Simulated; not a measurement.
# Gap against volume in Pnnm (COD entry) AlH3, size series (192 atoms)

The cell holds 192 atoms: 48 Al and 144 H. Its edges and angles: a = 10.811 Å, b = 14.715 Å, c = 11.562 Å, α = 90.0°, β = 90.0°, γ = 90.0°. It derives from AlH3 (Pnnm, COD entry), repeated 2×2×2. The starting structure: Pnnm (COD entry) AlH3 (cell 5.381, 7.356, 5.775, 90, 90, 90), 2 x 2 x 2 conventional cells; ideal positions.

Calculated with an electronic-structure code: Kohn-Sham DFT, PBEsol, PAW (set soft_2), plane waves; cutoff 420 eV, Γ point, fermi-dirac smearing of 0.025 eV. The relaxed cell was scaled evenly and the atoms were relaxed at each volume. The gap is that between the highest filled and the lowest empty Kohn-Sham level on the run's k-points.

| volume (Å³/atom) | gap (eV) |
| --- | --- |
| 8.6221 | 3.461 |
| 9.0053 | 3.364 |
| 9.2927 | ? |
| 9.5801 | 3.184 |
| 9.8675 | 3.089 |
| 10.155 | 3.010 |

Task: Fit a straight line in ln V to the rows given and interpolate to the withheld row.

Worked fit:

A volume deformation potential makes the spacing linear in u = ln(V/V0), with V0 = 9.5801 Å³ the relaxed volume; v is the spacing.

| u = ln(V/V0) | v (eV) |
| --- | --- |
| -0.105361 | 3.4614 |
| -0.0618756 | 3.364 |
| 0 | 3.1844 |
| 0.0295583 | 3.0888 |
| 0.0582690 | 3.0101 |

With n = 5: mean u = -0.0158819, mean v = 3.22174, Σ(u − ū)² = 0.017937, Σ(u − ū)(v − v̄) = -0.050315. Slope b = -0.050315 / 0.017937 = -2.8050; intercept a = v̄ − b ū = 3.1772.

At the withheld volume u = -0.03046, and v = a + b u.

Prediction at 9.2927: 3.263 eV. The run gave 3.284 eV, so the fit is low by 0.022 eV (0.67 % of the value).

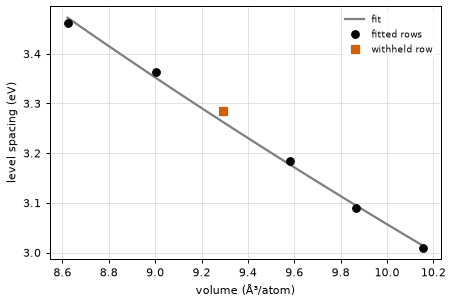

The fit, the rows that it rests on and the withheld row.

The slope, -2.81 eV, says that the spacing narrows on expansion. Among the rows given, the largest miss of the fit is at 9.0053, by 0.013 eV (2.9 % of the range of the table).

Limits: The table spans 16 % in volume, wide for a linear law. Semilocal functionals tend to put gaps under measured ones. Only the Γ point is sampled. The mesh needn't hold the band edges.

Measured cost of this study's runs, whether or not they are used above (PBEsol, AlH3, 192 atoms, k-mesh 1×1×1, cutoff 420 eV), all on 4 threads of AMD EPYC 9R45 (Zen 5), shared host:

| run | runs | wall time |
| --- | --- | --- |
| SCF and DOS | 1 | 7.5 s |
| relaxation of atoms | 5 | 11 to 21 s each |

[Hosts, paths, dates, database ids (printed as entryN), source tags and the programs' standing remarks are cut or masked in the printed files.]
